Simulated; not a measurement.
# From density of states to photoemission: LiPb

LiPb in the trigonal space group R3̄m, with a = 4.987 Å and c = 6.188 Å. An LDA calculation by the program (a plane-wave cutoff of 420 eV and 12 × 12 × 12 k-points); the density of states was taken on 16 × 16 × 16 k-points. Each shell's density of states is weighted with its atomic cross section and broadened (Gaussian of 0.45 eV, Lorentzian of 0.2 eV growing by 0.08 eV per eV of depth).

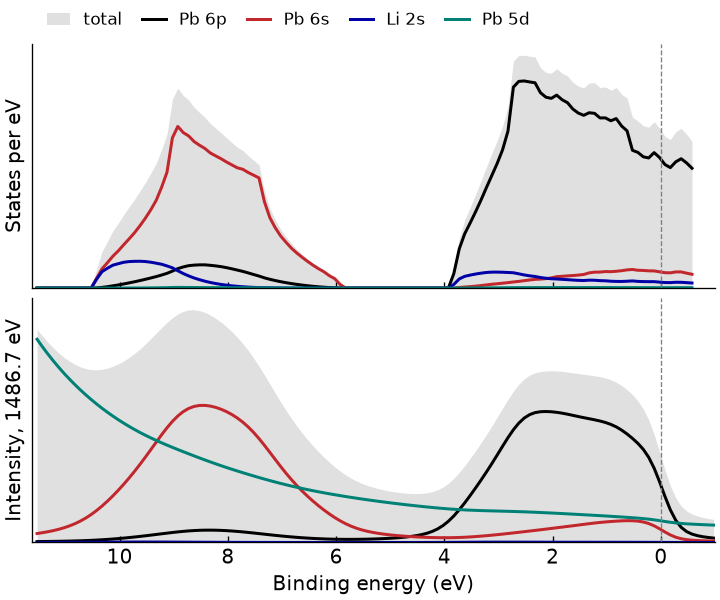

Of the filled states in the plot 35 % are Pb 6s, but they give 50 % of the intensity that these states yield at 1486.7 eV, since their cross section per electron is the larger one. In the plot the spectrum peaks at 2.0 eV (Pb 6p, 75 %) and 8.6 eV (Pb 6s, 58 %). Another strong line lies outside the plot: Pb 5d at 16.6 eV. Measured levels of such inner shells lie deeper. Spin–orbit coupling, left out here, splits the Pb 5d line. With the lifetime broadening chosen here, its tail reaches into the plot and counts in the shares.

Kohn–Sham levels stand in for ionisation energies here, which is an approximation. Spin–orbit coupling is left out. It splits the 6p states of Pb by over 1 eV, so the real states there look different. The Pb 5d level splits in two as well.

Run time: 8.7 s on 2 threads of Arm Neoverse V2, shared host (SCF, fields at the nuclei and DOS, LDA, LiPb, 2 atoms, k-mesh 12×12×12, cutoff 420 eV, dense mesh 16×16×16).
